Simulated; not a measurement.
**Charge state 0 of V_Al in SrAl2S4 (Cccm)**

Aim: the structure, spin and electronic states of V_Al in SrAl2S4 (Cccm) with charge 0. The model is a cell of 56 host atoms with 1 Al taken out.

Method: plane-wave PAW DFT, PBEsol; relaxation and single points of a defect supercell.

### Step 1. Starting point

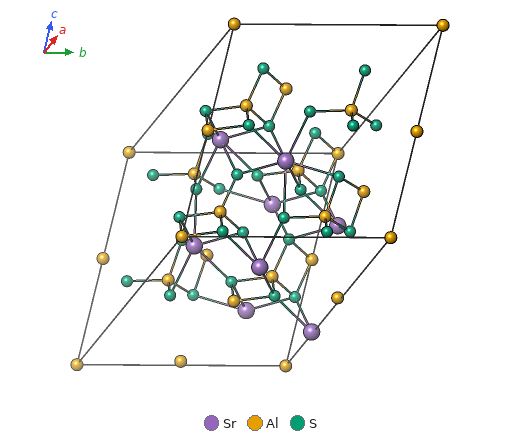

The starting structure, seen from a free direction (strontium purple, aluminium orange, sulfur teal). Bonds to atoms that aren't drawn are left out. Some periodic images of atoms are drawn too.

The cell holds 55 atoms: 8 Sr, 15 Al and 32 S. Cell: a = 14.695 Å, b = 11.978 Å, c = 11.937 Å, α = 75.8°, β = 52.2°, γ = 52.0°. It derives from SrAl2S4 (space group Cccm). Nearest the centre at fractional (0.619, 0.381, 0.620): S30 at 2.25 Å, S47 at 2.27 Å, S53 at 2.27 Å, S27 at 2.29 Å, Al13 at 2.95 Å, Al14 at 2.98 Å, S25 at 3.71 Å, Sr4 at 3.76 Å.

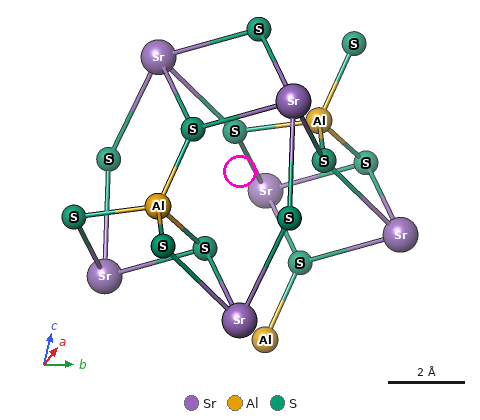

The atoms within 5 Å of the centre. A ring marks the centre wherever it is empty.

Screening for the image-charge correction: ε∞ = (5.15, 4.65, 4.64), ε0 = (9.32, 8.46, 7.92), computed on the host (DFPT, PBEsol).

The cell's shortest repeat is 11.8 Å.

The run is spin-polarised, with the moment locked to 3 μB.

### Step 2. Relaxation, PBEsol

Each atom starts 0.05 Å or so off its site in a random direction: a symmetric start keeps its symmetry, and would miss off-centre moves and Jahn–Teller distortions. Forces are taken at one point at (¼, ¼, ¼). The moment is locked at 3 μB to get this spin state; other moments, where tried, are runs of their own.

The input, q0_M3.relax/input.yaml:

```yaml
crystal:
  lattice:
    - [0.0, 10.36681709, 10.41477452]
    - [5.91708563, 0.0, 10.41477452]
    - [5.91708563, 10.36681709, 0.0]
  atoms:
    - { symbol: Sr, position: [0.375, 0.875, 0.125] }
    - { symbol: Sr, position: [0.375, 0.875, 0.625] }
    - { symbol: Sr, position: [0.875, 0.375, 0.125] }
    - { symbol: Sr, position: [0.875, 0.375, 0.625] }
    - { symbol: Sr, position: [0.125, 0.625, 0.375] }
    - { symbol: Sr, position: [0.125, 0.625, 0.875] }
    - { symbol: Sr, position: [0.625, 0.125, 0.375] }
    - { symbol: Sr, position: [0.625, 0.125, 0.875] }
    - { symbol: Al, position: [0.11860939, 0.88139061, 0.11981368] }
    - { symbol: Al, position: [0.11860939, 0.88139061, 0.61981368] }
    - { symbol: Al, position: [0.61860939, 0.38139061, 0.11981368] }
    - { symbol: Al, position: [0.38139061, 0.61860939, 0.38018632] }
    - { symbol: Al, position: [0.38139061, 0.61860939, 0.88018632] }
    - { symbol: Al, position: [0.88139061, 0.11860939, 0.38018632] }
    - { symbol: Al, position: [0.88139061, 0.11860939, 0.88018632] }
    - { symbol: Al, position: [0.36981368, 0.13018632, 0.36860939] }
    - { symbol: Al, position: [0.36981368, 0.13018632, 0.86860939] }
    - { symbol: Al, position: [0.86981368, 0.63018632, 0.36860939] }
    - { symbol: Al, position: [0.86981368, 0.63018632, 0.86860939] }
    - { symbol: Al, position: [0.13018632, 0.36981368, 0.13139061] }
    - { symbol: Al, position: [0.13018632, 0.36981368, 0.63139061] }
    - { symbol: Al, position: [0.63018632, 0.86981368, 0.13139061] }
    - { symbol: Al, position: [0.63018632, 0.86981368, 0.63139061] }
    - { symbol: S, position: [0.32363615, 0.67636385, 0.09106717] }
    - { symbol: S, position: [0.32363615, 0.67636385, 0.59106717] }
    - { symbol: S, position: [0.82363615, 0.17636385, 0.09106717] }
    - { symbol: S, position: [0.82363615, 0.17636385, 0.59106717] }
    - { symbol: S, position: [0.17636385, 0.82363615, 0.40893283] }
    - { symbol: S, position: [0.17636385, 0.82363615, 0.90893283] }
    - { symbol: S, position: [0.67636385, 0.32363615, 0.40893283] }
    - { symbol: S, position: [0.67636385, 0.32363615, 0.90893283] }
    - { symbol: S, position: [0.34106717, 0.15893283, 0.07363615] }
    - { symbol: S, position: [0.34106717, 0.15893283, 0.57363615] }
    - { symbol: S, position: [0.84106717, 0.65893283, 0.07363615] }
    - { symbol: S, position: [0.84106717, 0.65893283, 0.57363615] }
    - { symbol: S, position: [0.15893283, 0.34106717, 0.42636385] }
    - { symbol: S, position: [0.15893283, 0.34106717, 0.92636385] }
    - { symbol: S, position: [0.65893283, 0.84106717, 0.42636385] }
    - { symbol: S, position: [0.65893283, 0.84106717, 0.92636385] }
    - { symbol: S, position: [0.41743096, 0.91743096, 0.33256904] }
    - { symbol: S, position: [0.41743096, 0.91743096, 0.83256904] }
    - { symbol: S, position: [0.91743096, 0.41743096, 0.33256904] }
    - { symbol: S, position: [0.91743096, 0.41743096, 0.83256904] }
    - { symbol: S, position: [0.08256904, 0.08256904, 0.16743096] }
    - { symbol: S, position: [0.08256904, 0.08256904, 0.66743096] }
    - { symbol: S, position: [0.58256904, 0.58256904, 0.16743096] }
    - { symbol: S, position: [0.58256904, 0.58256904, 0.66743096] }
    - { symbol: S, position: [0.08256904, 0.58256904, 0.16743096] }
    - { symbol: S, position: [0.08256904, 0.58256904, 0.66743096] }
    - { symbol: S, position: [0.58256904, 0.08256904, 0.16743096] }
    - { symbol: S, position: [0.58256904, 0.08256904, 0.66743096] }
    - { symbol: S, position: [0.41743096, 0.41743096, 0.33256904] }
    - { symbol: S, position: [0.41743096, 0.41743096, 0.83256904] }
    - { symbol: S, position: [0.91743096, 0.91743096, 0.33256904] }
    - { symbol: S, position: [0.91743096, 0.91743096, 0.83256904] }
  host:
    repeats: [1, 1, 1]
    atoms:
      - { symbol: Sr, position: [0.375, 0.875, 0.125] }
      - { symbol: Sr, position: [0.375, 0.875, 0.625] }
      # ... 54 more atoms of the perfect host
basis:
  ecutwfc: 420
  xc_grid: 2
hamiltonian:
  xc: pbesol
kpoints:
  mp_grid: { grid: [1, 1, 1], shift: [0.25, 0.25, 0.25] }
magnetization:
  spin_polarized: true
  initial_magnetization: 3
  spin_locking: { lock_magnetization: hard }
scf:
  occupations: { method: fixed }
  max_iter: 100
output:
  forces: true
  charged_corrections:
    epsilon: [5.15, 4.65, 4.64]
    static_epsilon: [9.32, 8.46, 7.92]
    defect_position: [0.619155, 0.380845, 0.62021]
relax:
  f_tol: 0.02
  max_steps: 80
  random_displacement: { amplitude: 0.05, seed: 4407 }
checkpoint:
  write: "../q0_M3.relax.run"
  compress: false
  write_wavefunctions: true
  write_every: 100000
```

Run with:

```console
$ dft run input.yaml --threads 8 --pin off --max-ram 22609MiB --backend cpu --events-out ev --progress --plain --runs-dir out
```

Numbers of over 12 decimals in the logs are rounded to 6 here.

Log:

```text
[... repeated set-up lines and file paths are left out, and long positions are rounded to six places ...]
Engine: dft, aarch64-unknown-linux-gnu
Pseudopotentials: kind: paw
Pseudopotential: Sr, paw, valence charge 10, recommended cutoff 420 eV (normal), Sr.paw
Pseudopotential: Al, paw, valence charge 3, recommended cutoff 420 eV (normal), Al.paw
Pseudopotential: S, paw, valence charge 6, recommended cutoff 420 eV (normal), S.paw
Functional definition: PBEsol
  exchange = pbesol_x
  correlation = pbesol_c
Crystal: 55 atoms, lattice volume = 1277.713 Å³
Basis set: ecut = 420 eV, 24919 PW (Γ), exchange–correlation on 200×162×160 points (8 copies of the dense FFT grid, shifted against one another)
Bands: 215, of which v1, the nominal top of the filled ones, is band 159 counted from 1 (158 counted from 0)
Symmetry: 1 space group operations
k-points: 1
Non-local potential: Sr, projectors of the file, l = 0: 3, l = 1: 2, l = 2: 2
Non-local potential: Al, projectors of the file, l = 0: 2, l = 1: 2, l = 2: 1
Non-local potential: S, projectors of the file, l = 0: 2, l = 1: 2, l = 2: 2
PAW form: soft (Blöchl's): semilocal exchange-correlation on the pseudo side does not see the compensation charge
PAW frozen core: Sr, regenerated for the run's functional, and the local potential with it (the file was generated under x = pbe(κ = 0.804, μ = 0.219515), c = pbe(β = 0.066725))
PAW frozen core: Al, regenerated for the run's functional, and the local potential with it (the file was generated under x = pbe(κ = 0.804, μ = 0.219515), c = pbe(β = 0.066725))
PAW frozen core: S, regenerated for the run's functional, and the local potential with it (the file was generated under x = pbe(κ = 0.804, μ = 0.219515), c = pbe(β = 0.066725))
PAW one-centre angular grid: Sr, 110 points (default); XC on 64 Gauss nodes
PAW one-centre angular grid: Al, 110 points (default); XC on 64 Gauss nodes
PAW one-centre angular grid: S, 110 points (default); XC on 64 Gauss nodes
Initial density: superposition of atomic densities (chi_scale 0.1, normalization cell, long waves kept (reshape's long-wave potential 0.05 eV rms))
Starting moments: Σ|m| = 3 μB on 55 of 55 sites
Initial wavefunctions: pseudopotential atomic-orbital guess
Functional: x = pbesol(κ = 0.804, μ = 0.123457), c = pbesol(β = 0.046)
SCF iter   1: F=—  HF=-64208.915744 eV  |F-HF|=—  |Δ(HF+E_count)|=         —  Δρ=2.11e-2 (↑1.80e-2 ↓2.11e-2)  dr2=3.09e1  dr2_m=4.39e-1  M=3.000 μB ∫|m|=3.037 μB  β_m=0.30  ethr=3.10e-3  ⟨swp⟩=9.0  Hψ=1504  notcnv=0  defer=106
preconditioner: auto → Resta (q_TF=auto, 2.163 Å⁻¹)  ε∞=4.0  [insulator: Δε(μ)=0.584 eV  Ē_g=9.503 eV  n_scr=192 (ndim 8)  ℏωp=16.5 eV  f_vac=0.000  ε∞_Penn≈4.0]
spin=Collinear: Resta preconditioning applied to the charge; magnetization (m = ρ↑ − ρ↓) channel mixes plain (no charge-response kernel on spin).
SCF iter   2: F=—  HF=-64203.320721 eV  |F-HF|=—  |Δ(HF+E_count)|=    5.60e0  Δρ=1.48e-2 (↑1.30e-2 ↓1.48e-2)  dr2=1.56e1  dr2_m=2.32e-1  M=3.000 μB ∫|m|=3.037 μB  β_m=0.65  ethr=3.10e-3  ⟨swp⟩=3.0  Hψ=757  notcnv=0  defer=107
SCF iter   3: F=—  HF=-64197.833534 eV  |F-HF|=—  |Δ(HF+E_count)|=    5.49e0  Δρ=3.07e-3 (↑2.37e-3 ↓3.07e-3)  dr2=5.82e-1  dr2_m=9.69e-3  M=3.000 μB ∫|m|=3.138 μB  β_m=0.71  ethr=3.10e-3  ⟨swp⟩=4.0  Hψ=672  notcnv=0  defer=106
SCF iter   4: F=—  HF=-64197.841329 eV  |F-HF|=—  |Δ(HF+E_count)|=   7.80e-3  Δρ=1.93e-3 (↑1.05e-3 ↓1.93e-3)  dr2=2.20e-1  dr2_m=6.42e-3  M=3.000 μB ∫|m|=3.124 μB  β_m=0.70  ethr=1.83e-4  ⟨swp⟩=3.5  Hψ=658  notcnv=0  defer=109
SCF iter   5: F=—  HF=-64197.841014 eV  |F-HF|=—  |Δ(HF+E_count)|=   3.15e-4  Δρ=4.38e-4 (↑3.91e-4 ↓4.38e-4)  dr2=1.79e-2  dr2_m=1.37e-4  M=3.000 μB ∫|m|=3.126 μB  β_m=0.74  ethr=6.94e-5  ⟨swp⟩=3.0  Hψ=537  notcnv=0  defer=109
SCF iter   6: F=—  HF=-64197.851938 eV  |F-HF|=—  |Δ(HF+E_count)|=   1.09e-2  Δρ=1.75e-4 (↑1.52e-4 ↓1.75e-4)  dr2=3.15e-3  dr2_m=2.73e-5  M=3.000 μB ∫|m|=3.128 μB  β_m=0.87  ethr=5.66e-6  ⟨swp⟩=3.5  Hψ=538  notcnv=0  defer=109
SCF iter   7: F=—  HF=-64197.858483 eV  |F-HF|=—  |Δ(HF+E_count)|=   6.54e-3  Δρ=8.65e-5 (↑5.68e-5 ↓8.65e-5)  dr2=7.31e-4  dr2_m=9.53e-6  M=3.000 μB ∫|m|=3.128 μB  β_m=0.88  ethr=9.94e-7  ⟨swp⟩=3.0  Hψ=624  notcnv=0  defer=109
SCF iter   8: F=—  HF=-64197.859480 eV  |F-HF|=—  |Δ(HF+E_count)|=   9.97e-4  Δρ=5.61e-5 (↑2.67e-5 ↓5.61e-5)  dr2=2.26e-4  dr2_m=5.11e-6  M=3.000 μB ∫|m|=3.128 μB  β_m=0.80  ethr=2.31e-7  ⟨swp⟩=2.5  Hψ=626  notcnv=0  defer=109
SCF iter   9: F=—  HF=-64197.859573 eV  |F-HF|=—  |Δ(HF+E_count)|=   9.24e-5  Δρ=1.56e-5 (↑1.26e-5 ↓1.56e-5)  dr2=1.78e-5  dr2_m=2.85e-7  M=3.000 μB ∫|m|=3.128 μB  β_m=0.90  ethr=7.14e-8  ⟨swp⟩=2.0  Hψ=536  notcnv=0  defer=109
SCF iter  10: F=-64197.859608 eV  HF=-64197.859607 eV  |F-HF|=1.10e-6  |Δ(HF+E_count)|=   3.40e-5  Δρ=4.39e-6 (↑4.28e-6 ↓4.39e-6)  dr2=1.62e-6  dr2_m=8.22e-9  M=3.000 μB ∫|m|=3.127 μB  ethr=3.15e-9  ⟨swp⟩=4.0  Hψ=1215  notcnv=0
SCF 1 converged in 10 iterations: F = -64197.859608 eV  dr2 = 1.62e-6
  greatest PAW one-centre occupation: 0.986 electrons in one spin orbital (limit 2), on the Sr atom at site 7 (counted from 0), in its partial waves of l = 0
relax step   1: F+E_penalty+E_count = -64197.85960787 eV  Δ(F+E_penalty+E_count) = +0.000e0 eV  max|allowed force component| = 1.171e0 eV/Å  Δτ_max = 0.0000 Å  (10 SCF iters, dr2 threshold 1.00e-5 eV, accepted)
[... the SCF cycles and remarks between the steps are left out from here to the last step ...]
relax step   2: F+E_penalty+E_count = -64198.27357389 eV  Δ(F+E_penalty+E_count) = -4.140e-1 eV  max|allowed force component| = 5.953e-1 eV/Å  Δτ_max = 0.1329 Å  (6 SCF iters, dr2 threshold 8.57e-5 eV, accepted)
relax step   3: F+E_penalty+E_count = -64198.42522784 eV  Δ(F+E_penalty+E_count) = -1.517e-1 eV  max|allowed force component| = 1.643e-1 eV/Å  Δτ_max = 0.0741 Å  (6 SCF iters, dr2 threshold 2.21e-5 eV, accepted)
relax step   4: F+E_penalty+E_count = -64198.43649560 eV  Δ(F+E_penalty+E_count) = -1.127e-2 eV  max|allowed force component| = 1.110e-1 eV/Å  Δτ_max = 0.2000 Å  (8 SCF iters, dr2 threshold 2.06e-6 eV, accepted)
relax step   5: F+E_penalty+E_count = -64198.44441234 eV  Δ(F+E_penalty+E_count) = -7.917e-3 eV  max|allowed force component| = 2.307e-2 eV/Å  Δτ_max = 0.0746 Å  (7 SCF iters, dr2 threshold 9.39e-7 eV, accepted)
relax step   6: F+E_penalty+E_count = -64198.44421177 eV  Δ(F+E_penalty+E_count) = +2.006e-4 eV  max|allowed force component| = 3.123e-2 eV/Å  Δτ_max = 0.0841 Å  (9 SCF iters, rejected (line search))
SCF iter   1: F=—  HF=-64198.442413 eV  |F-HF|=—  |Δ(HF+E_count)|=         —  Δρ=6.96e-4 (↑3.51e-4 ↓6.96e-4)  dr2=5.92e-3  dr2_m=2.07e-3  M=3.000 μB ∫|m|=3.125 μB  β_m=0.30  ethr=1.87e-5  ⟨swp⟩=5.5  Hψ=801  notcnv=0  defer=109
SCF iter   2: F=—  HF=-64198.443112 eV  |F-HF|=—  |Δ(HF+E_count)|=   6.99e-4  Δρ=5.00e-4 (↑2.58e-4 ↓5.00e-4)  dr2=2.72e-3  dr2_m=1.13e-3  M=3.000 μB ∫|m|=3.125 μB  β_m=0.65  ethr=1.87e-6  ⟨swp⟩=2.0  Hψ=548  notcnv=0  defer=108
SCF iter   3: F=—  HF=-64198.444299 eV  |F-HF|=—  |Δ(HF+E_count)|=   1.19e-3  Δρ=5.65e-5 (↑4.33e-5 ↓5.65e-5)  dr2=7.53e-5  dr2_m=1.50e-5  M=3.000 μB ∫|m|=3.125 μB  β_m=0.70  ethr=8.59e-7  ⟨swp⟩=2.0  Hψ=635  notcnv=0  defer=108
SCF iter   4: F=—  HF=-64198.445380 eV  |F-HF|=—  |Δ(HF+E_count)|=   1.08e-3  Δρ=2.31e-5 (↑1.61e-5 ↓2.31e-5)  dr2=2.21e-5  dr2_m=2.16e-6  M=3.000 μB ∫|m|=3.125 μB  β_m=0.70  ethr=2.37e-8  ⟨swp⟩=2.0  Hψ=613  notcnv=0  defer=105
SCF iter   5: F=—  HF=-64198.445384 eV  |F-HF|=—  |Δ(HF+E_count)|=   3.52e-6  Δρ=7.76e-6 (↑6.08e-6 ↓7.76e-6)  dr2=3.09e-6  dr2_m=2.59e-7  M=3.000 μB ∫|m|=3.125 μB  β_m=0.68  ethr=6.96e-9  ⟨swp⟩=2.0  Hψ=554  notcnv=0  defer=105
SCF iter   6: F=—  HF=-64198.445384 eV  |F-HF|=—  |Δ(HF+E_count)|=   4.50e-7  Δρ=2.65e-6 (↑2.49e-6 ↓2.65e-6)  dr2=2.51e-7  dr2_m=3.52e-8  M=3.000 μB ∫|m|=3.125 μB  β_m=0.81  ethr=9.76e-10  ⟨swp⟩=2.0  Hψ=550  notcnv=0  defer=105
SCF iter   7: F=—  HF=-64198.445384 eV  |F-HF|=—  |Δ(HF+E_count)|=   1.88e-7  Δρ=1.29e-6 (↑8.38e-7 ↓1.29e-6)  dr2=1.15e-7  dr2_m=3.86e-9  M=3.000 μB ∫|m|=3.125 μB  β_m=0.76  ethr=3.15e-11  ⟨swp⟩=4.0  Hψ=1239  notcnv=0
SCF iter   8: F=-64198.445384 eV  HF=-64198.445384 eV  |F-HF|=2.23e-9  |Δ(HF+E_count)|=   1.51e-8  Δρ=3.49e-7 (↑2.60e-7 ↓3.49e-7)  dr2=7.04e-9  dr2_m=2.47e-10  M=3.000 μB ∫|m|=3.125 μB  ethr=3.15e-11  ⟨swp⟩=3.5  Hψ=1042  notcnv=0
SCF 7 converged in 8 iterations: F = -64198.445384 eV  dr2 = 7.04e-9
relax step   7: F+E_penalty+E_count = -64198.44538417 eV  Δ(F+E_penalty+E_count) = -9.718e-4 eV  max|allowed force component| = 1.288e-2 eV/Å  Δτ_max = 0.0341 Å  (8 SCF iters, accepted)
NSCF: frozen V_eff on 1 k-points
the band table was solved once a step of the walk had ended and its energy, with any forces and stress, was formed, with the checks that follow a solve (2429 applications of the Hamiltonian). They found nothing against the state; [...]
SCF converged after 8 iterations
Stability checked in part: among states of this total moment the steps that led to this state did not find it unstable. No probe was made; neither looks for a lower state of another moment (fixed_total_moment; see scf.lower_state_search)
Magnetization: 3.0000 μB (160.0000 up, 157.0000 down)
Absolute magnetization: 3.1213 μB (∫|ρ↑−ρ↓|, with the PAW one-centre terms)
Spin contamination: 0.0078 ħ² per cell (⟨S²⟩ above its minimum at these occupations)
Per-site moments (μB) at R_I (Å): [(0.000565167, 1.266299), (0.00198177, 1.252773), (0.00251187, 1.263539), [... 52 left out ...]
Free energy (F): -64198.445384 eV
Harris-Foulkes:  -64198.445384 eV  (|F-HF|=2.23e-9)
Internal energy: -64198.445384 eV  (E = F + TS)
E sigma→0 (E₀):  -64198.445384 eV
Fermi energy:    4.274682 (↑ 4.274682, ↓ 4.162470) eV
--- Per-component energies (eV) ---
  E_band       = -1029.180301
  E_kinetic    = 5748.408091
  E_local      = -10335.115360  (includes V_loc(G=0)·N_el)
  E_nonlocal   = 2693.016964
  E_hartree    = 2978.624808
  E_xc         = -5055.079005
  E_vxc        = -4544.552697  (∫ρ·V_xc dr)
  E_paw        = -46672.134818  (= ΣΔE_a)
  E_vpaw       = -548.186887  (= ΣTr[D̂ρ^β])
  E_aug_tail   = 0.000003  (compensation charges beyond the density's cutoff)
  E_ewald      = -13559.510309
  E_core_change = 3.344242  (= ΣΔE_core)
  E_smearing   = -0.000000  (= −TS)
  E_closure    = 0.000000  (closes the sum)
  Σ components = -64198.445384   (vs F -64198.445384, Δ=0.00e0)
--- Forces (eV/Å), atoms counted from 1 ---
  atom   1  Sr    -0.00052911    -0.00078592    -0.00277970
  atom   2  Sr     0.00077890     0.00405621    -0.00392313
  [... 1 atom left out ...]
  atom   4  Sr    -0.00003745    -0.00536809    -0.01015967
  [... 3 atoms left out ...]
  atom   8  Sr     0.00029059     0.00151279     0.00169227
  [... 4 atoms left out ...]
  atom  13  Al     0.00176239     0.00004842     0.00611127
  atom  14  Al     0.00059895     0.00547095     0.00093798
  [... 10 atoms left out ...]
  atom  25  S      0.00588747    -0.00415562    -0.00030303
  [... 1 atom left out ...]
  atom  27  S     -0.00278398    -0.00287524     0.00204609
  [... 2 atoms left out ...]
  atom  30  S      0.00285334    -0.00400121     0.00163618
  [... 11 atoms left out ...]
  atom  42  S     -0.00553470    -0.00041279    -0.00098384
  [... 4 atoms left out ...]
  atom  47  S     -0.00185488     0.00195388    -0.00190239
  [... 5 atoms left out ...]
  atom  53  S      0.00290193    -0.00223588    -0.00464391
  [... 2 atoms left out ...]
  max |Σ_I F_I| component: 4.85e-5 eV/Å
--- Band table (eV) ---
  k-point 0 ↑: bands = ["-29.2522", "-29.2298", "-29.2249", "-29.2227", [... 207 left out ...] "10.5065", "10.5953", "10.6454", "10.6803"]
  k-point 0 ↓: bands = ["-29.2520", "-29.2295", "-29.2233", "-29.2214", [... 207 left out ...] "10.5370", "10.6301", "10.6651", "10.7017"]
--- Relaxed structure (7 steps of the walk, 6 accepted, 0 SCFs on fresh bases) ---
  F+E_penalty+E_count = -64198.44538417 eV   max|allowed force component| = 1.288e-2 eV/Å
  atoms:
    - { symbol: Sr, position: [0.377001, 0.874111, 0.123569] }
    - { symbol: Sr, position: [0.378072, 0.870624, 0.622106] }
    [... 1 atom left out ...]
    - { symbol: Sr, position: [0.871538, 0.375735, 0.624501] }
    [... 3 atoms left out ...]
    - { symbol: Sr, position: [0.624489, 0.130123, 0.871125] }
    [... 4 atoms left out ...]
    - { symbol: Al, position: [0.383898, 0.614132, 0.877667] }
    - { symbol: Al, position: [0.882827, 0.119650, 0.380972] }
    [... 10 atoms left out ...]
    - { symbol: S, position: [0.320251, 0.679780, 0.592689] }
    [... 1 atom left out ...]
    - { symbol: S, position: [0.820326, 0.182158, 0.591702] }
    [... 2 atoms left out ...]
    - { symbol: S, position: [0.679842, 0.323670, 0.413522] }
    [... 11 atoms left out ...]
    - { symbol: S, position: [0.920747, 0.417690, 0.328913] }
    [... 4 atoms left out ...]
    - { symbol: S, position: [0.585008, 0.568959, 0.661371] }
    [... 5 atoms left out ...]
    - { symbol: S, position: [0.409222, 0.419380, 0.841485] }
    [... 2 atoms left out ...]
```

It took 2.1 min on 8 threads of Arm Neoverse V2, shared host; peak memory 3.2 GiB; 12 min of CPU time.

(Part 1 of 2 ends here.)

[Logs are printed without paths, hosts, clocks, repeated set-up lines and the standing remarks that a program may print on its own settings, such as how far it seeks lower states.]

[Hosts, paths, dates, database ids (printed as entryN), source tags and the programs' standing remarks are cut or masked in the printed files.]

[A defect's name tells the site on which it was built; relaxed atoms can leave that site.]

[For some hosts the program warned that the k-mesh of the response run may be too coarse for force constants and the static dielectric constant; such warnings are not shown here.]
